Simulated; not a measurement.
# Band structure of Cs₃Pb₂Cl₇

A slab with the composition Cs₃Pb₂Cl₇, 11.6 Å thick, with a = 5.605 Å in the plane. The bands below were calculated with the PBE functional and spin–orbit coupling (a plane-wave cutoff of 420 eV and 6 × 6 × 1 k-points). Zero is the top of the valence band.

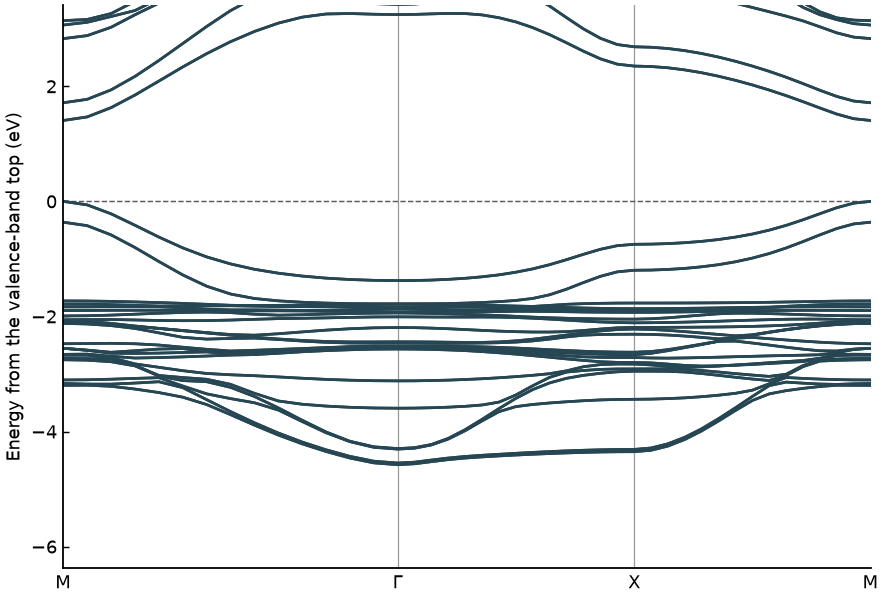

**Where on the path is the highest filled state?** At M.

**Where is the bottom of the conduction band?** At M.

**Is the gap on this path direct, and how large is it?** Direct, 1.41 eV.

PBE as a rule gives too small a gap, so the measured one is probably larger.

The run (SCF and bands, PBE, spin-orbit, Cs3Pb2Cl7, 12 atoms, k-mesh 6×6×1, cutoff 420 eV) took 14 min on 4 threads of Intel Xeon 6975P-C (Granite Rapids), shared host.
